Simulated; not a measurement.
This input was run:

```
crystal:
  lattice:
    - [7.8948134766, 0.0, 0.0]
    - [-3.9474067383, 6.8371090289, 0.0]
    - [0.0, 0.0, 4.3295987128]
  atoms:
    - { symbol: Ca, position: [0.3333333333, 0.6666666667, 0.0] }
    - { symbol: Ca, position: [0.6666666667, 0.3333333333, 0.0] }
    - { symbol: S, position: [0.0, 0.0, 0.0] }
    - { symbol: I, position: [0.5, 0.0, 0.5] }
    - { symbol: I, position: [0.5, 0.5, 0.5] }
    - { symbol: I, position: [0.0, 0.5, 0.5] }
basis:
  ecutwfc: 420
kpoints:
  mp_grid: { grid: [6, 6, 10] }
  band_path:
    path:
      - [[0.0, 0.0, 0.0], [0.5, 0.0, 0.0], [0.33333333, 0.33333333, 0.0], [0.0, 0.0, 0.0], [0.0, 0.0, 0.5], [0.5, 0.0, 0.5], [0.33333333, 0.33333333, 0.5], [0.0, 0.0, 0.5]]
      - [[0.5, 0.0, 0.5], [0.5, 0.0, 0.0]]
      - [[0.33333333, 0.33333333, 0.5], [0.33333333, 0.33333333, 0.0]]
    npoints: 14
hamiltonian:
  xc: pbe
scf:
  occupations: { method: gaussian, width: 0.1 }
  n_extra_bands: 15
output:
  forces: true
  stress: true
  eigenvalues: true
  populations: true
  dos: { projected: true, de: 0.02, nscf_kmesh: { grid: [8, 8, 12] } }
  bader: true
  write_density: true
  write_potential: true
  elf: true
  volumetric_format: npy
```

Launched with:
```bash
dft run input.yaml --threads 1 --pin off --max-ram 2048MiB --backend cpu --events-out ev --progress --plain --runs-dir out
```

What will the band structure and density of states look like? The path is Γ–M–K–Γ–A–L–H–A|L–M|H–K.

A metal: bands cross the Fermi level along this path. At M the nearest levels lie 0.07 eV below and 0.30 eV above the Fermi level. The density of states at the Fermi level isn't well fixed here: it changes fast, and within 0.3 eV it runs from 2 to 18 per eV and cell.

The structure is an invented one, so it need not be a known or stable phase. The run has no spin polarisation, and a density of states this high at the Fermi level may favour a magnetic state.

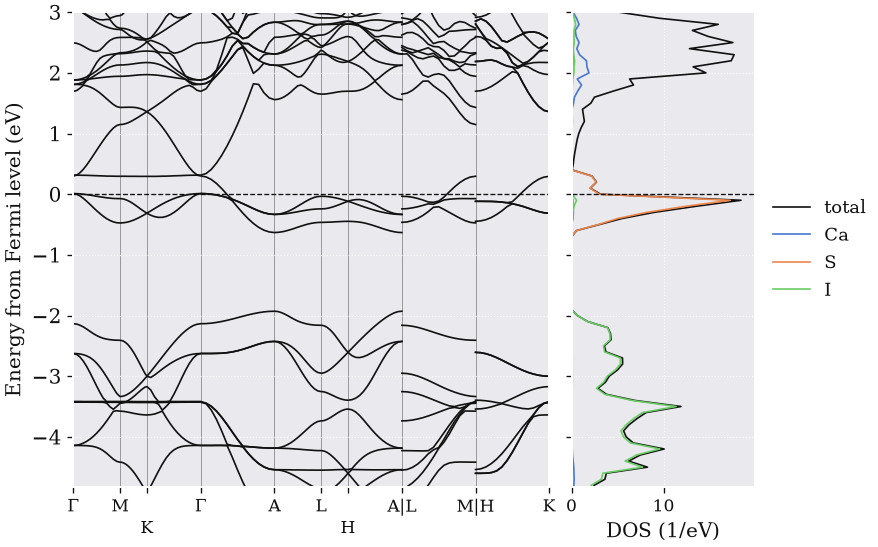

Band structure and density of states. Energies are counted from the Fermi level. The partial curves are projected on Löwdin-orthogonalised atomic shells; they sum to less than the total at higher energies, where shells without a projector contribute.

Cost: the PBE single point behind this (6 atoms in its input) took 2.2 min (wall time) on one thread of Arm Neoverse V1, with a peak memory of 1.1 GiB. The host was shared with other jobs. The program was a development build.
